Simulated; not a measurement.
**CoSi2: single-point calculation (part 1 of 2)**

- system: CoSi2 (3 atoms in the cell)
- method: DFT, PBE, plane waves, PAW, Ueff = 1 eV on Co d, spin-polarised

The structure derives from an entry of the Crystallography Open Database.

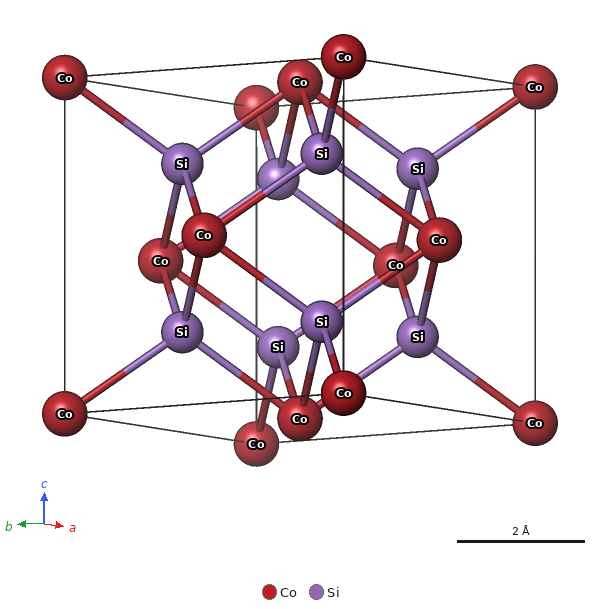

The structure as given in the input (ball-and-stick view of the cell 4 times as large as that of the calculation, set on its symmetry axes, seen at an oblique angle). An atom can appear more than once, as a periodic image.

The input:
```yaml
crystal:
  lattice:
    - [0.0, 2.6824999877, 2.6824999877]
    - [2.6824999877, 0.0, 2.6824999877]
    - [2.6824999877, 2.6824999877, 0.0]
  atoms:
    - { symbol: Co, position: [0.0, 0.0, 0.0], spin: 1.5 }
    - { symbol: Si, position: [0.25, 0.25, 0.25] }
    - { symbol: Si, position: [0.75, 0.75, 0.75] }
basis:
  ecutwfc: 420
  ecutrho_ratio: 4
kpoints:
  mp_grid: { grid: [8, 8, 8] }
hamiltonian:
  xc: pbe
  hubbard: { sites: [{ species: Co, l: d, u_eff: 1.0 }], double_counting: amf }
scf:
  occupations: { method: gaussian, width: 0.05 }
  mixing: { preconditioner: kerker, algorithm: anderson, beta: 0.9, ndim: 2 }
output:
  forces: true
  stress: true
  write_density: true
  write_potential: true
  elf: true
  volumetric_format: npy
magnetization:
  spin_polarized: true
```

Run on 4 threads of Arm Neoverse V1, 24 GiB of memory available, shared host.

Launched with:
```bash
dft run input.yaml --threads 4 --pin off --max-ram 8192MiB --backend cpu --events-out ev --progress --plain --runs-dir out
```

What the program printed:
```
Co: projections on atomic orbitals take those of the free atom [Ne] 3s2 3p6 3d7 4s2, of charge +0.00 (hamiltonian.pseudopotentials.projection_atoms); the dataset's partial waves leave at most 1.4e-6 of an orbital's norm unspanned inside its sphere
Si: projections on atomic orbitals take those of the free atom [Ne] 3s2 3p2, of charge +0.00 (hamiltonian.pseudopotentials.projection_atoms); the dataset's partial waves leave at most 6.1e-8 of an orbital's norm unspanned inside its sphere
Engine: dft, aarch64-unknown-linux-gnu
Pseudopotentials: kind: paw
Pseudopotential: Co, paw, valence charge 17, recommended cutoff 420 eV (normal), Co.paw
Pseudopotential: Si, paw, valence charge 4, recommended cutoff 420 eV (normal), Si.paw
Functional definition: PBE
  parameter kappa = 0.804
  parameter beta = 0.06672455060314922
  exchange = pbe_x(kappa = kappa, mu = beta*pi^2/3)
  correlation = pbe_c(beta = beta)
Crystal: 3 atoms, lattice volume = 38.606 Å³
Basis set: ecut = 420 eV, 749 PW (Γ), exchange–correlation on 54×54×54 points (8 copies of the dense FFT grid, shifted against one another)
Bands: 18, of which v1, the nominal top of the filled ones, is band 13 counted from 1 (12 counted from 0)
Symmetry: 48 space group operations
Space group: Fm-3m (ITA 225), of the structure as read, at distance tolerance 3.4e-5 Å
Magnetic group: BNS 225.116 (UNI 1618), of the structure as read, at distance tolerance 3.4e-5 Å
k-points: 29 of 512
Non-local potential: Co, projectors of the file, l = 0: 3, l = 1: 2, l = 2: 3, l = 3: 1
Non-local potential: Si, projectors of the file, l = 0: 2, l = 1: 2, l = 2: 2
PAW form: soft (Blöchl's): semilocal exchange-correlation on the pseudo side does not see the compensation charge
PAW one-centre angular grid: Co, 590 points (default); XC on 64 Gauss nodes
PAW one-centre angular grid: Si, 110 points (default); XC on 64 Gauss nodes
Initial density: superposition of atomic densities (chi_scale 0.1, normalization cell)
Starting moments: Σ|m| = 1.5 μB on 1 of 3 sites
Initial wavefunctions: pseudopotential atomic-orbital guess
Functional: x = pbe(κ = 0.804, μ = 0.2195149727645171), c = pbe(β = 0.06672455060314922)
spin=Collinear: Kerker preconditioning applied to the charge; magnetization (m = ρ↑ − ρ↓) channel mixes plain (no charge-response kernel on spin).
SCF iter   1: F=—  HF=-6400.067594 eV  |F-HF|=—  |Δ(HF+E_count)|=         —  Δρ=1.44e-1 (↑3.38e-2 ↓1.44e-1)  dr2=8.01e0  dr2_m=2.28e0  M=0.159 μB ∫|m|=0.438 μB  β_m=0.90  ethr=3.10e-3  ⟨swp⟩=5.6  Hψ=5274  notcnv=0
SCF iter   2: F=—  HF=-6405.199652 eV  |F-HF|=—  |Δ(HF+E_count)|=    5.13e0  Δρ=2.58e-1 (↑2.58e-1 ↓2.25e-1)  dr2=5.77e1  dr2_m=9.94e-2  M=0.213 μB ∫|m|=0.324 μB  β_m=0.90  ethr=3.10e-3  ⟨swp⟩=3.8  Hψ=2942  notcnv=0  defer=83  κ⁻¹=1.0e0(r=1)
SCF iter   3: F=—  HF=-6399.482393 eV  |F-HF|=—  |Δ(HF+E_count)|=    5.72e0  Δρ=5.86e-2 (↑2.82e-2 ↓5.86e-2)  dr2=2.57e0  dr2_m=8.67e-2  M=0.032 μB ∫|m|=0.112 μB  β_m=0.90  ethr=3.10e-3  ⟨swp⟩=3.9  Hψ=3095  notcnv=0  defer=69  κ⁻¹=1.0e0(r=1)
SCF iter   4: F=—  HF=-6399.200496 eV  |F-HF|=—  |Δ(HF+E_count)|=   2.82e-1  Δρ=9.60e-3 (↑4.84e-3 ↓9.60e-3)  dr2=8.22e-2  dr2_m=9.00e-3  M=0.014 μB ∫|m|=0.050 μB  β_m=0.90  ethr=3.10e-3  ⟨swp⟩=2.1  Hψ=1772  notcnv=0  defer=77  κ⁻¹=1.0e0(r=1)
SCF iter   5: F=—  HF=-6399.192043 eV  |F-HF|=—  |Δ(HF+E_count)|=   8.45e-3  Δρ=6.58e-3 (↑2.65e-3 ↓6.58e-3)  dr2=3.26e-2  dr2_m=1.67e-3  M=0.005 μB ∫|m|=0.023 μB  β_m=1.24  ethr=3.29e-4  ⟨swp⟩=2.0  Hψ=1393  notcnv=0  defer=77
Mixer restart at iter 5: flushing history
spin-set hold released at iteration 5 (site moments contracting): the magnetisation degrees of freedom join the quasi-Newton model from the next iteration; the mixer history was flushed
SCF iter   6: F=—  HF=-6399.223110 eV  |F-HF|=—  |Δ(HF+E_count)|=   3.11e-2  Δρ=1.84e-2 (↑1.84e-2 ↓1.79e-2)  dr2=3.27e-1  dr2_m=2.77e-5  M=0.003 μB ∫|m|=0.009 μB  β_m=1.30  ethr=1.31e-4  ⟨swp⟩=2.5  Hψ=1970  notcnv=0  defer=77  κ⁻¹=1.0e0(r=1)
SCF iter   7: F=—  HF=-6399.189735 eV  |F-HF|=—  |Δ(HF+E_count)|=   3.34e-2  Δρ=1.25e-3 (↑1.01e-3 ↓1.25e-3)  dr2=2.98e-3  dr2_m=1.47e-5  M=0.002 μB ∫|m|=0.008 μB  β_m=3.56  ethr=1.31e-4  ⟨swp⟩=2.0  Hψ=2412  notcnv=0  defer=78  κ⁻¹=1.0e0(r=1)
SCF iter   8: F=—  HF=-6399.189969 eV  |F-HF|=—  |Δ(HF+E_count)|=   2.34e-4  Δρ=5.69e-4 (↑5.50e-4 ↓5.69e-4)  dr2=7.37e-4  dr2_m=1.63e-5  M=0.002 μB ∫|m|=0.002 μB  β_m=1.73  ethr=1.19e-5  ⟨swp⟩=1.1  Hψ=1038  notcnv=0  defer=78  κ⁻¹=1.0e0(r=1)
SCF iter   9: F=—  HF=-6399.190459 eV  |F-HF|=—  |Δ(HF+E_count)|=   4.90e-4  Δρ=1.70e-3 (↑1.20e-3 ↓1.70e-3)  dr2=2.30e-3  dr2_m=2.29e-5  M=-0.000 μB ∫|m|=0.001 μB  β_m=2.18  ethr=2.95e-6  ⟨swp⟩=2.1  Hψ=1552  notcnv=0  defer=78  κ⁻¹=1.0e0(r=1)
SCF iter  10: F=—  HF=-6399.190282 eV  |F-HF|=—  |Δ(HF+E_count)|=   1.77e-4  Δρ=1.25e-3 (↑1.25e-3 ↓8.50e-4)  dr2=1.13e-3  dr2_m=1.54e-5  M=-0.000 μB ∫|m|=0.002 μB  β_m=0.90  ethr=2.95e-6  ⟨swp⟩=2.1  Hψ=1814  notcnv=0  defer=78  κ⁻¹=1.0e0(r=1)
SCF iter  11: F=—  HF=-6399.190250 eV  |F-HF|=—  |Δ(HF+E_count)|=   3.19e-5  Δρ=1.60e-4 (↑1.60e-4 ↓1.44e-4)  dr2=5.38e-5  dr2_m=1.04e-6  M=-0.000 μB ∫|m|=0.001 μB  β_m=1.15  ethr=2.95e-6  ⟨swp⟩=2.3  Hψ=1241  notcnv=0  defer=78  κ⁻¹=1.0e0(r=1)
SCF iter  12: F=—  HF=-6399.190269 eV  |F-HF|=—  |Δ(HF+E_count)|=   1.89e-5  Δρ=1.95e-4 (↑1.95e-4 ↓1.81e-4)  dr2=4.20e-5  dr2_m=1.97e-8  M=0.000 μB ∫|m|=0.000 μB  β_m=0.92  ethr=2.15e-7  ⟨swp⟩=2.0  Hψ=1315  notcnv=0  defer=78  κ⁻¹=1.0e0(r=1)
SCF iter  13: F=—  HF=-6399.190289 eV  |F-HF|=—  |Δ(HF+E_count)|=   2.04e-5  Δρ=4.20e-4 (↑4.00e-4 ↓4.20e-4)  dr2=1.84e-4  dr2_m=3.68e-8  M=-0.000 μB ∫|m|=0.000 μB  β_m=0.90  ethr=1.68e-7  ⟨swp⟩=2.8  Hψ=1675  notcnv=0  defer=78  κ⁻¹=1.0e0(r=1)
SCF iter  14: F=—  HF=-6399.190274 eV  |F-HF|=—  |Δ(HF+E_count)|=   1.60e-5  Δρ=4.52e-5 (↑4.52e-5 ↓4.30e-5)  dr2=5.05e-6  dr2_m=1.23e-8  M=0.000 μB ∫|m|=0.000 μB  β_m=0.90  ethr=1.68e-7  ⟨swp⟩=2.2  Hψ=1376  notcnv=0  defer=78  κ⁻¹=1.0e0(r=1)
SCF iter  15: F=—  HF=-6399.190276 eV  |F-HF|=—  |Δ(HF+E_count)|=   2.26e-6  Δρ=3.75e-5 (↑3.37e-5 ↓3.75e-5)  dr2=2.65e-6  dr2_m=2.68e-9  M=-0.000 μB ∫|m|=0.000 μB  β_m=0.90  ethr=2.02e-8  ⟨swp⟩=2.0  Hψ=1261  notcnv=0  defer=78  κ⁻¹=1.0e0(r=1)
SCF iter  16: F=—  HF=-6399.190278 eV  |F-HF|=—  |Δ(HF+E_count)|=   2.41e-6  Δρ=1.29e-4 (↑1.29e-4 ↓1.27e-4)  dr2=1.62e-5  dr2_m=3.27e-10  M=-0.000 μB ∫|m|=0.000 μB  β_m=0.90  ethr=1.06e-8  ⟨swp⟩=2.8  Hψ=1676  notcnv=0  defer=78  κ⁻¹=1.0e0(r=1)
SCF iter  17: F=—  HF=-6399.190277 eV  |F-HF|=—  |Δ(HF+E_count)|=   1.61e-6  Δρ=2.56e-5 (↑2.38e-5 ↓2.56e-5)  dr2=1.03e-6  dr2_m=4.31e-10  M=-0.000 μB ∫|m|=0.000 μB  β_m=0.90  ethr=1.06e-8  ⟨swp⟩=2.5  Hψ=1633  notcnv=0  defer=78  κ⁻¹=1.0e0(r=1)
SCF iter  18: F=—  HF=-6399.190277 eV  |F-HF|=—  |Δ(HF+E_count)|=   1.65e-7  Δρ=8.64e-6 (↑8.34e-6 ↓8.64e-6)  dr2=1.91e-7  dr2_m=7.92e-11  M=-0.000 μB ∫|m|=0.000 μB  β_m=1.19  ethr=4.13e-9  ⟨swp⟩=1.1  Hψ=982  notcnv=0  defer=78  κ⁻¹=1.0e0(r=1)
SCF iter  19: F=—  HF=-6399.190277 eV  |F-HF|=—  |Δ(HF+E_count)|=   1.37e-7  Δρ=1.86e-5 (↑1.85e-5 ↓1.86e-5)  dr2=3.89e-7  dr2_m=1.22e-12  M=0.000 μB ∫|m|=0.000 μB  β_m=0.90  ethr=4.00e-10  ⟨swp⟩=13.0  Hψ=6921  notcnv=0  κ⁻¹=1.0e0(r=1)
SCF iter  20: F=—  HF=-6399.190277 eV  |F-HF|=—  |Δ(HF+E_count)|=   8.97e-9  Δρ=2.18e-5 (↑2.18e-5 ↓2.14e-5)  dr2=4.73e-7  dr2_m=1.41e-11  M=-0.000 μB ∫|m|=0.000 μB  β_m=0.90  ethr=7.65e-10  ⟨swp⟩=2.2  Hψ=1627  notcnv=0  κ⁻¹=1.0e0(r=1)
SCF iter  21: F=-6399.190277 eV  HF=-6399.190277 eV  |F-HF|=7.37e-9  |Δ(HF+E_count)|=   1.94e-8  Δρ=2.26e-6 (↑2.26e-6 ↓2.24e-6)  dr2=1.35e-8  dr2_m=1.29e-12  M=-0.000 μB ∫|m|=0.000 μB  ethr=4.00e-10  ⟨swp⟩=6.1  Hψ=5768  notcnv=0
SCF 1 converged in 21 iterations: F = -6399.190277 eV  dr2 = 1.35e-8
  greatest PAW one-centre occupation: 1.000 electrons in one spin orbital (limit 2), on the Co atom at site 0 (counted from 0), in its partial waves of l = 0
```

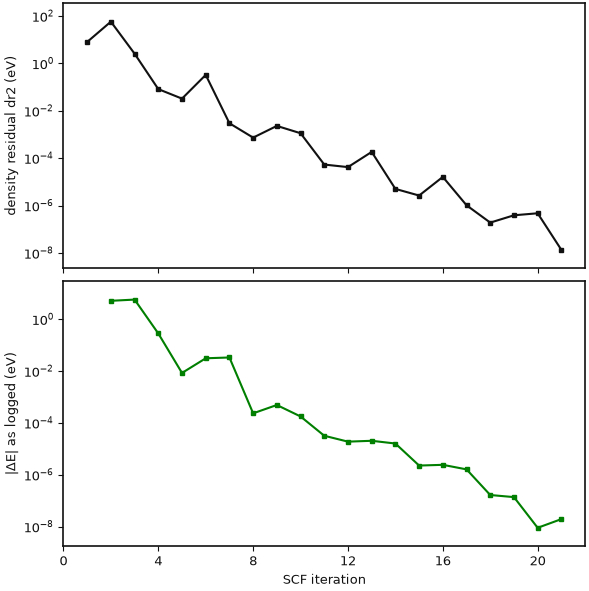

Convergence of the self-consistent field: density residual dr2 and size of the energy change against the SCF iteration. The residual falls unevenly and jumps up by a factor of two or more 6 times on the way down.

```
WARN: the starting moments were not kept: the SCF closed with an absolute magnetisation of 8.7e-7 μB, where they sum to 1.5 μB in size (1 site). That is at most 0.1 of that sum. Measured as dr2_m measures the in/out step, that magnetisation stands 6.1e-13 eV from none, at or under the dr2_threshold of 1.0e-7 eV: it is no larger than a step whose dr2_m would equal this threshold. The system may hold no moment; this SCF shows only that its start led to no more than that. To try another start: raise the starting moments (crystal.atoms[].spin, magnetization.per_species, magnetization.initial_magnetization, or on a non-collinear deck that types none of these the spinor_matrix: blocks that start its atoms; where the total moment is fixed, keep their sum and leave initial_magnetization as it is; typed ones take the place of any that the run laid by itself, positive ones on a crystal's lanthanoids without a Hubbard term where scf.initial_density.shell_occupations: [] is typed) or, if the notice of its spin-set hold's release reads "site moments contracting" or "site moments show no strong build", lengthen the hold (scf.mixing.spin_hold: { on: { confirm: 4 } }). Each may lead to a state that holds a moment. A second SCF, from the converged charge density, with the starting moments and any scf.initial_density.shell_occupations laid on it anew, would have followed, and was not run: the deck does not ask for one (magnetization.retry_lost_moments is false, the default). To let it run, set magnetization.retry_lost_moments: true and run the deck again, where that key's refused combinations let it; where memory then withholds it, that run's warning says so.
this state was not tested for a lower state beside it, because the mixer in use, unlike msr1, does not test its closes by its own steps (another_mixer; see scf.mixing.algorithm and scf.lower_state_search)
SCF converged after 21 iterations
Magnetization: -0.0000 μB (12.5000 up, 12.5000 down)
Absolute magnetization: 0.0000 μB (∫|ρ↑−ρ↓|, with the PAW one-centre terms)
Spin contamination: 0.0000 ħ² per cell (⟨S²⟩ above its minimum at these occupations)
```

Time and hardware: the run behind this (3 atoms in its input) took 2.3 s on 4 threads of Arm Neoverse V1. The machine was shared, so the time is rough. The program was a development build.
